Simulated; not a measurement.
# TiFe (Pm-3m): phonons along a line and the smearing

Wanted: frequencies of TiFe (Pm-3m) solved wavevector by wavevector at several smearings. The first relaxation steps of the session are not shown, so no cell shown is the starting entry, unless a step says so.

Method: DFT PBEsol, scalar-relativistic, plane waves, PAW.

## 1. The cell after earlier relaxation steps

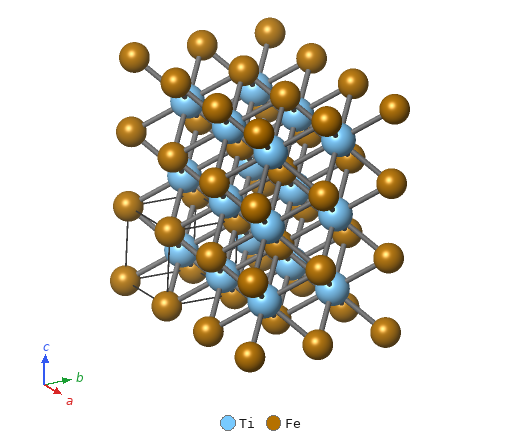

Start, viewed slightly off an axis; titanium blue, iron orange. 3×2×3 cells are drawn. Some periodic images of atoms are drawn too.

## 2. Relaxation

The structure is brought to rest under this functional. Earlier relaxation steps are not shown.

input.yaml

```yaml
crystal:
  lattice:
    - [2.9199791784, 0.0, 0.0]
    - [0.0, 2.9199791784, 0.0]
    - [0.0, 0.0, 2.9199791784]
  atoms:
    - { symbol: Ti, position: [0.5, 0.5, 0.5] }
    - { symbol: Fe, position: [0.0, 0.0, 0.0] }
kpoints:
  mp_grid: { grid: [10, 10, 10] }
hamiltonian:
  xc: pbesol
scf:
  occupations: { method: gaussian, width: 0.1 }
output:
  forces: true
  stress: true
  eigenvalues: true
  write_density: true
  write_potential: true
  elf: true
  volumetric_format: npy
relax:
  adjacent_minimum: "off"
  f_tol: 0.005
  max_steps: 80
  cell: { stress_tol: 0.05 }
```

On the command line:

```
> dft run input.yaml --threads 4 --pin off --max-ram 8192MiB --backend cpu --events-out ev --progress --plain --runs-dir out
```

Numbers of over 12 decimals in the logs are rounded to 6 here.

What it wrote:

```text
[the first part of the log is left out]
  E_xc         = -216.999108
  E_vxc        = -277.174013  (∫ρ·V_xc dr)
  E_paw        = -2355.981872  (= ΣΔE_a)
  E_vpaw       = -466.480079  (= ΣTr[D̂ρ^β])
  E_aug_tail   = 0.000931  (compensation charges beyond the density's cutoff)
  E_ewald      = -3563.408502
  E_core_change = 0.318586  (= ΣΔE_core)
  E_smearing   = -0.003522  (= −TS)
  E_closure    = -0.000000  (closes the sum)
  Σ components = -6923.699010   (vs F -6923.699010, Δ=0.00e0)
--- Forces (eV/Å), atoms counted from 1 ---
  atom   1  Ti    -0.00000000     0.00000000     0.00000000
  atom   2  Fe    -0.00000000    -0.00000000     0.00000000
  max |Σ_I F_I| component: 3.94e-30 eV/Å
--- Stress (GPa, compression-positive) ---
       -0.002705       0.000000      -0.000000
        0.000000      -0.002705      -0.000000
       -0.000000      -0.000000      -0.002705
  P = ⅓ Tr σ = -0.0027 GPa (-0.027 kbar)
--- Band table (eV; the first three rows and the last of 56) ---
  k-point 0: bands = ["-68.4683", "-38.3652", "-34.6592", "-34.6592", "-34.6592", "-14.5559", "-14.5559", "-14.5559", "10.5127", "14.1609", "14.1609", "17.1015", "17.1015", "17.1015", "19.4853", "19.4853", "21.5422", "21.5422"]
  k-point 1: bands = ["-68.4679", "-38.3624", "-34.6624", "-34.6587", "-34.6587", "-14.5952", "-14.5536", "-14.5536", "10.7268", "14.2638", "14.2752", "17.0859", "17.0859", "17.1492", "19.3513", "19.5354", "21.2258", "21.2258"]
  k-point 2: bands = ["-68.4669", "-38.3550", "-34.6708", "-34.6573", "-34.6573", "-14.6971", "-14.5475", "-14.5475", "11.3426", "14.5635", "14.5637", "17.0529", "17.0529", "17.2808", "18.9683", "19.6399", "20.5245", "20.5245"]
  k-point 55: bands = ["-68.4565", "-38.2388", "-34.7004", "-34.7004", "-34.7004", "-14.8566", "-14.8566", "-14.8566", "15.9444", "15.9444", "15.9444", "16.1256", "16.1256", "16.1256", "18.2313", "18.2313", "21.8644", "21.8644"]
--- Relaxed structure (3 steps of the walk, 3 accepted, 1 SCFs on fresh bases) ---
  F+E_penalty+E_count = -6923.69900994 eV   max|allowed force component| = 1.709e-30 eV/Å   (the final SCF, on the basis selected at the relaxed cell)
  cell:  # Å, volume = 24.7767 Å³
    - [2.915286, 0, 0]
    - [0, 2.915286, 0]
    - [0, 0, 2.915286]
  atoms:
    - { symbol: Ti, position: [0.5, 0.5, 0.5] }
    - { symbol: Fe, position: [0, 0, 0] }
```

It took 2.1 s on 4 threads of Arm Neoverse V2, shared host; peak memory 0.34 GiB; 6.8 s of CPU time.

This run has no spin polarisation, although Fe can carry a moment.

Step by step:

```
step  energy less that of the first step (eV)  largest force component (eV/Å)  pressure (GPa)  volume (Å³)
   1                                   0.0000                          0.0000           -1.01        24.90
   2                                  -0.0004                          0.0000           -0.09        24.79
   3                                  -0.0004                          0.0000            0.00        24.78
   4                                  -0.0004                          0.0000            0.00        24.78
```

The log counts 1 steps on a newly chosen plane-wave basis, not all of them marked here; energy and pressure can jump at such steps.

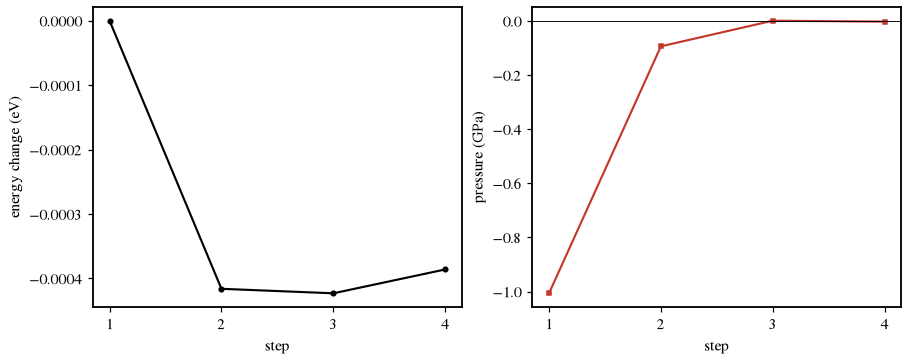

Energy and pressure along the relaxation.

```
conventional cell, symmetrised  before  after  change
                         a (Å)   2.920  2.915  -0.2 %
                         b (Å)   2.920  2.915  -0.2 %
                         c (Å)   2.920  2.915  -0.2 %
              volume (Å³/atom)   12.45  12.39  -0.5 %
```

Final coordinates:

```xyz
2
Lattice="2.9153 0.0000 0.0000 0.0000 2.9153 0.0000 0.0000 0.0000 2.9153" Properties=species:S:1:pos:R:3 pbc="T T T"
Ti    1.4576    1.4576    1.4576
Fe    0.0000    0.0000    0.0000
```

This step gave:

```yaml
pressure: -0.002705 GPa
volume_per_atom: 12.39 Å³
metallic_on_mesh: yes
gap_on_the_k_mesh: 0 eV
```

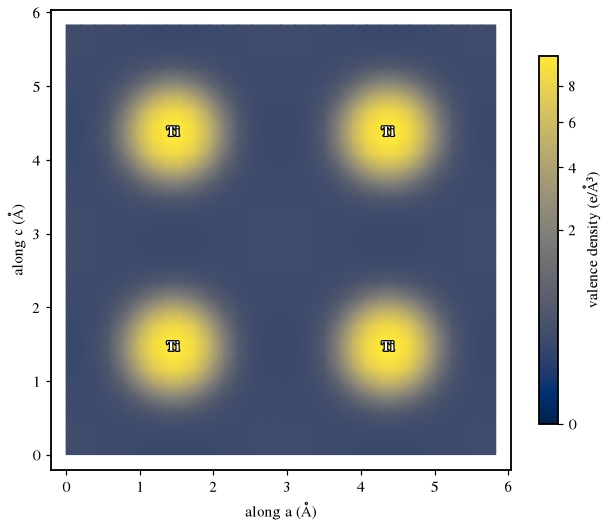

Valence density in the ac plane at fractional y = 0.500, with atoms of Ti within 0.2 Å of it. It is the smooth field of the valence electrons, not physical close to the nuclei. The colour scale is stretched toward low values.

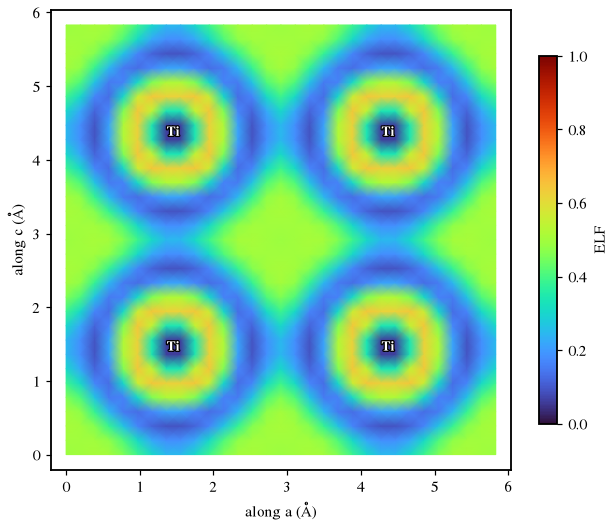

ELF in the ac plane at fractional y = 0.500, with atoms of Ti within 0.2 Å of it. It is the smooth field of the valence electrons, not physical close to the nuclei.

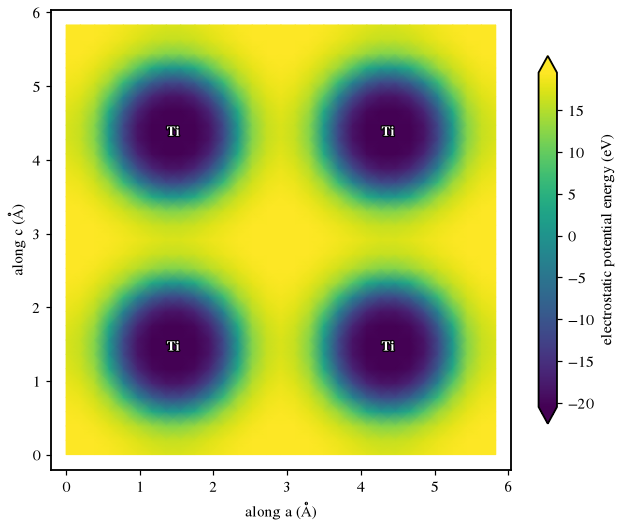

Electrostatic potential energy in the ac plane at fractional y = 0.500, with atoms of Ti within 0.2 Å of it. With pseudopotentials it is smooth inside the atoms' cores, unlike the true potential.

The largest force is now zero by symmetry and the largest stress component 0.0027 GPa, small enough for phonons.

## 3. Wavevectors along a line: Fermi–Dirac smearing of 0.1 eV

Each wavevector is solved by itself, so no interpolation smooths a dip of the branch.

input.yaml

```yaml
crystal:
  lattice:
    - [2.9152856154, 0.0, 0.0]
    - [0.0, 2.9152856154, 0.0]
    - [0.0, 0.0, 2.9152856154]
  atoms:
    - { symbol: Ti, position: [0.5, 0.5, 0.5] }
    - { symbol: Fe, position: [0.0, 0.0, 0.0] }
kpoints:
  mp_grid: { grid: [16, 16, 16] }
hamiltonian:
  xc: pbesol
scf:
  occupations: { method: fermi_dirac, width: 0.1 }
output:
  eigenvalues: true
phonons:
  method: dfpt
  qpoints:
    - [0, 0, 0]
    - [0.0, 0.0625, 0.0]
    - [0.0, 0.1875, 0.0]
    - [0.0, 0.3125, 0.0]
    - [0.0, 0.4375, 0.0]
```

What it wrote:

```text
[...]
Crystal: 2 atoms, lattice volume = 24.777 Å³
Basis set: ecut = 420 eV, 461 PW (Γ), exchange–correlation on 40×40×40 points (8 copies of the dense FFT grid, shifted against one another)
Bands: 18, of which v1, the nominal top of the filled ones, is band 14 counted from 1 (13 counted from 0)
Symmetry: 48 space group operations
k-points: 165 of 4096
[...]
SCF iter   1: F=—  HF=-6923.714224 eV  |F-HF|=—  |Δ(HF+E_count)|=         —  Δρ=2.08e-2  dr2=8.45e-2  ethr=1.77e-3  ⟨swp⟩=4.7  Hψ=24614  notcnv=0  defer=3
automatic band count: the SCF goes on with 22 bands, as 18 were too few: they end inside the smearing window of the response
[...]
SCF iter   2: F=—  HF=-6923.708199 eV  |F-HF|=—  |Δ(HF+E_count)|=   6.02e-3  Δρ=9.72e-3  dr2=1.99e-2  ethr=3.02e-4  ⟨swp⟩=2.0  Hψ=5777  notcnv=0  defer=46
[...]
SCF iter   8: F=-6923.706703 eV  HF=-6923.706703 eV  |F-HF|=3.64e-12  |Δ(HF+E_count)|=  3.64e-12  Δρ=1.64e-7  dr2=5.53e-12  ethr=1.00e-12  ⟨swp⟩=6.5  Hψ=14660  notcnv=0
SCF 1 converged in 8 iterations: F = -6923.706703 eV  dr2 = 5.53e-12
[...]
NSCF: frozen V_eff on 165 k-points
[...]
DFPT response loops at q = (0, 0, 0) (fractional): preconditioner auto → Kerker (q_TF=auto, 2.784 Å⁻¹) (partly filled bands, converged f_vac=0.000); β = 1.00, the filter's whole step (`scf.mixing.beta` (0.50) is not read by the response loops under this deck's `scf.mixing.preconditioner`; to damp them name `kerker` or `kerker_dos`, under which they read `scf.mixing.beta`, and type it under 1.00, their step now; both keys bind the ground state too); Broyden in place of MSR1
[...]
SCF converged after 8 iterations
Free energy (F): -6923.706703 eV
[...]
Internal energy: -6923.684951 eV  (E = F + TS)
E sigma→0 (E₀):  -6923.695827 eV
Entropy (-TS):   -0.021752 eV (-10.876 meV/atom)
Fermi energy:    18.093538 eV
[...]
--- Band table (eV; the first three rows and the last of 165) ---
  k-point 0: bands = [... 10 lower, 14.1612, 17.1026, 17.1026, 17.1026, 19.4822, 19.4822, 21.5347, 21.5347, ... 4 higher]
  k-point 1: bands = [... 10 lower, 14.2069, 17.0963, 17.0963, 17.1215, 19.4295, 19.5026, 21.4043, 21.4043, ... 4 higher]
  k-point 2: bands = [... 10 lower, 14.3359, 17.0795, 17.0795, 17.1764, 19.2741, 19.5574, 21.0631, 21.0631, ... 4 higher]
  k-point 164: bands = [... 10 lower, 15.9462, 16.1218, 16.1218, 16.1218, 18.2355, 18.2355, 21.8544, 21.8544, ... 4 higher]
--- Phonons (Γ-DFPT): 2 representative perturbations + reference (Σ response iterations 6) ---
  ASR residual: 3.767e-4 → 0.000e0 eV/Å²; symmetrization residual: 1.616e-6 eV/Å²
  ASR residual per site (eV/Å²): 2.59e-4 3.77e-4
  Γ frequencies (cm⁻¹): 0.00 0.00 0.00 249.35 249.35 249.35
  non-analytic LO–TO correction: not included (Born effective charges unavailable; polar crystals: no LO–TO splitting at Γ)
--- Phonons (arbitrary-q DFPT): 5 explicit q-points ---
  q = [0, 0, 0] (of the zone-centre solve; hermiticity 5.48e-7, symmetrization 2.51e-12): -0.00 -0.00 0.00 249.35 249.35 249.35
  q = [0, 0.0625, 0] (4 solved perturbations in 4032 linear systems a pass and spin channel, the states on 1296 of 4096 k-point pairs; hermiticity 5.29e-7, symmetrization 9.00e-12): 23.86 23.86 54.36 248.43 248.43 260.86
[...]
sum rule: each row above includes the acoustic sum rule's correction from the zone centre's row sums; it moved no ω² by more than (1.35 cm⁻¹)²
```

Elapsed: 3.4 min, on 4 threads; peak memory 2 GiB.

The column dr2 measures how far the density is from self-consistency, as an energy; F and HF (Harris–Foulkes) agree once it is small.

Each wavevector solved by linear response. Table of frequency by |q| along the line:

```
|q| along the line (Å⁻¹)  mode 1 = mode 2 (cm⁻¹)  mode 3 (cm⁻¹)  mode 4 (cm⁻¹)  mode 5 (cm⁻¹)  mode 6 (cm⁻¹)
                   0.000                       0              0            249            249            249
                   0.135                    23.9           54.4            248            248            261
                   0.404                    71.4            153            241            241            310
                   0.673                     118            225            226            226            362
                   0.943                     152            211            211            264            388
```

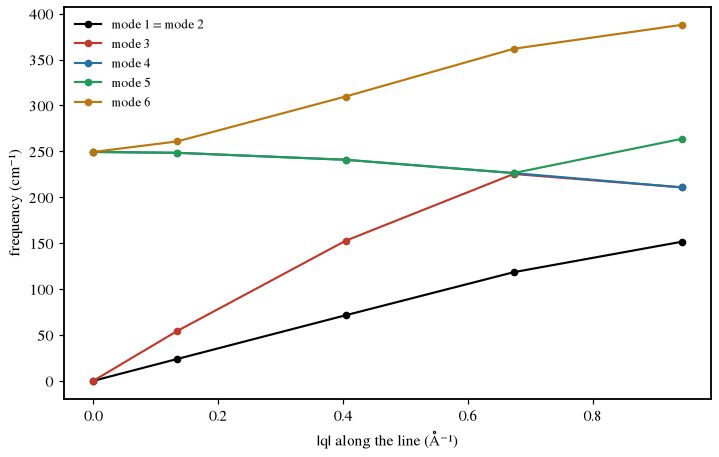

Frequency, plotted against |q| along the line.

## 4. Wavevectors along a line: Fermi–Dirac smearing of 0.25 eV

Each wavevector is solved by itself, so no interpolation smooths a dip of the branch.

Edit input.yaml of step 3 so:

```diff
@@ -13,3 +13,3 @@
 scf:
-  occupations: { method: fermi_dirac, width: 0.1 }
+  occupations: { method: fermi_dirac, width: 0.25 }
 output:
```

Wider smearing eases the sum over k-points of a metal but moves the result away from its zero-temperature value.

What it wrote:

```text
band count auto-derived: 19 (N_el = 28.0; filled up to band 14; 18 by the electrons, moments and atoms)
[...]
Crystal: 2 atoms, lattice volume = 24.777 Å³
Basis set: ecut = 420 eV, 461 PW (Γ), exchange–correlation on 40×40×40 points (8 copies of the dense FFT grid, shifted against one another)
Bands: 19, of which v1, the nominal top of the filled ones, is band 14 counted from 1 (13 counted from 0)
Symmetry: 48 space group operations
k-points: 165 of 4096
[...]
SCF iter   1: F=—  HF=-6923.804939 eV  |F-HF|=—  |Δ(HF+E_count)|=         —  Δρ=2.06e-2  dr2=8.65e-2  ethr=1.77e-3  ⟨swp⟩=3.7  Hψ=11295  notcnv=0
[...]
SCF iter   8: F=-6923.798703 eV  HF=-6923.798703 eV  |F-HF|=2.73e-12  |Δ(HF+E_count)|=  7.09e-11  Δρ=9.34e-8  dr2=2.08e-12  ethr=1.00e-12  ⟨swp⟩=4.2  Hψ=14807  notcnv=0
SCF 1 converged in 8 iterations: F = -6923.798703 eV  dr2 = 2.08e-12
[...]
SCF converged after 8 iterations
Free energy (F): -6923.798703 eV
[...]
Internal energy: -6923.511662 eV  (E = F + TS)
E sigma→0 (E₀):  -6923.655183 eV
Entropy (-TS):   -0.287041 eV (-143.521 meV/atom)
Fermi energy:    18.027345 eV
[...]
--- Band table (eV; the first three rows and the last of 165) ---
  k-point 0: bands = [... 10 lower, 14.1741, 17.1163, 17.1163, 17.1163, 19.5092, 19.5092, 21.5678, 21.5678, ... 1 higher]
  k-point 1: bands = [... 10 lower, 14.2198, 17.1098, 17.1098, 17.1351, 19.4563, 19.5296, 21.4367, 21.4367, ... 1 higher]
  k-point 2: bands = [... 10 lower, 14.3487, 17.0928, 17.0928, 17.1899, 19.3005, 19.5844, 21.0939, 21.0939, ... 1 higher]
  k-point 164: bands = [... 10 lower, 15.9554, 16.1365, 16.1365, 16.1365, 18.2554, 18.2554, 21.8921, 21.8921, ... 1 higher]
[...]
ASR residual: 3.057e-3 → 0.000e0 eV/Å²; symmetrization residual: 1.236e-6 eV/Å²
  ASR residual per site (eV/Å²): 3.06e-3 1.30e-3
  Γ frequencies (cm⁻¹): 0.00 0.00 0.00 248.53 248.53 248.53
[...]
--- Phonons (arbitrary-q DFPT): 5 explicit q-points ---
[...]
```

Elapsed: 3.5 min, on 4 threads; peak memory 2 GiB.

Each wavevector solved by linear response. Table of frequency by |q| along the line:

```
|q| along the line (Å⁻¹)  mode 1 = mode 2 (cm⁻¹)  mode 3 (cm⁻¹)  mode 4 (cm⁻¹)  mode 5 (cm⁻¹)  mode 6 (cm⁻¹)
                   0.000                       0              0            249            249            249
                   0.135                    23.1           51.7            247            247            254
                   0.404                    69.1            146            239            239            290
                   0.673                     115            214            223            223            336
                   0.943                     152            201            201            249            366
```

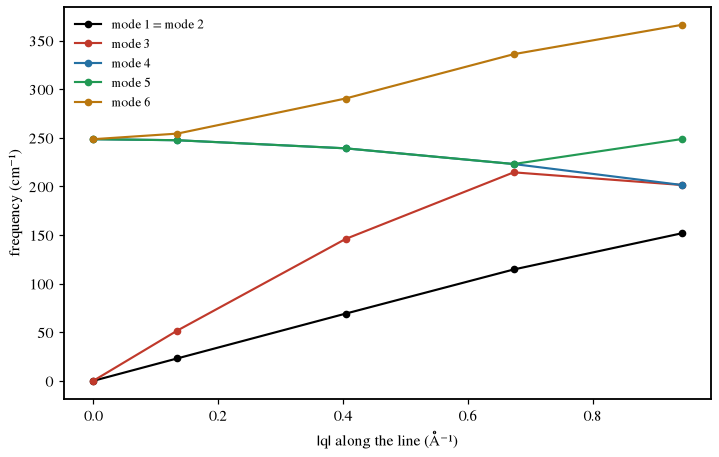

Frequency against |q| along the line.

Against step 3 (now smearing width 0.25 eV), the free energy moves by -46.0 meV an atom.

## 5. Wavevectors along a line: Fermi–Dirac smearing of 0.04 eV

The smearing blurs the Fermi surface that screens the phonons; a Fermi–Dirac width is an electronic temperature.

Edit input.yaml of step 4 so:

```diff
@@ -13,3 +13,3 @@
 scf:
-  occupations: { method: fermi_dirac, width: 0.25 }
+  occupations: { method: fermi_dirac, width: 0.04 }
 output:
```

Narrower smearing comes nearer the zero-temperature value but asks more of the mesh.

What it wrote:

```text
[...]
Crystal: 2 atoms, lattice volume = 24.777 Å³
Basis set: ecut = 420 eV, 461 PW (Γ), exchange–correlation on 40×40×40 points (8 copies of the dense FFT grid, shifted against one another)
Bands: 18, of which v1, the nominal top of the filled ones, is band 14 counted from 1 (13 counted from 0)
Symmetry: 48 space group operations
k-points: 165 of 4096
[...]
SCF iter   1: F=—  HF=-6923.707009 eV  |F-HF|=—  |Δ(HF+E_count)|=         —  Δρ=2.16e-2  dr2=9.29e-2  ethr=1.77e-3  ⟨swp⟩=3.2  Hψ=11499  notcnv=0
[...]
SCF iter   7: F=-6923.698790 eV  HF=-6923.698790 eV  |F-HF|=9.09e-13  |Δ(HF+E_count)|=  1.82e-10  Δρ=2.06e-7  dr2=4.66e-12  ethr=1.00e-12  ⟨swp⟩=4.0  Hψ=14896  notcnv=0
SCF 1 converged in 7 iterations: F = -6923.698790 eV  dr2 = 4.66e-12
[...]
SCF converged after 7 iterations
Free energy (F): -6923.698790 eV
[...]
Internal energy: -6923.696227 eV  (E = F + TS)
E sigma→0 (E₀):  -6923.697508 eV
Entropy (-TS):   -0.002563 eV (-1.281 meV/atom)
Fermi energy:    18.140604 eV
[...]
--- Band table (eV; the first three rows and the last of 165) ---
  k-point 0: bands = [... 10 lower, 14.1582, 17.0974, 17.0974, 17.0974, 19.4784, 19.4784, 21.5322, 21.5322]
  k-point 1: bands = [... 10 lower, 14.2039, 17.0911, 17.0911, 17.1163, 19.4257, 19.4988, 21.4019, 21.4019]
  k-point 2: bands = [... 10 lower, 14.3329, 17.0743, 17.0743, 17.1711, 19.2705, 19.5536, 21.0609, 21.0609]
  k-point 164: bands = [... 10 lower, 15.9417, 16.1211, 16.1211, 16.1211, 18.2283, 18.2283, 21.8529, 21.8529]
[...]
ASR residual: 4.485e-4 → 0.000e0 eV/Å²; symmetrization residual: 2.296e-6 eV/Å²
  ASR residual per site (eV/Å²): 1.67e-4 4.49e-4
  Γ frequencies (cm⁻¹): 0.00 0.00 0.00 251.28 251.28 251.28
[...]
--- Phonons (arbitrary-q DFPT): 5 explicit q-points ---
[...]
```

The job ended after 3.1 min (4 threads; peak memory 1.9 GiB).

[end of part 1 of 2]

[Logs are printed without paths, hosts, clocks, repeated set-up lines and the standing remarks that a program may print on its own settings, such as how far it seeks lower states.]

[Hosts, paths, dates, database ids (printed as entryN), source tags and the programs' standing remarks are cut or masked in the printed files.]
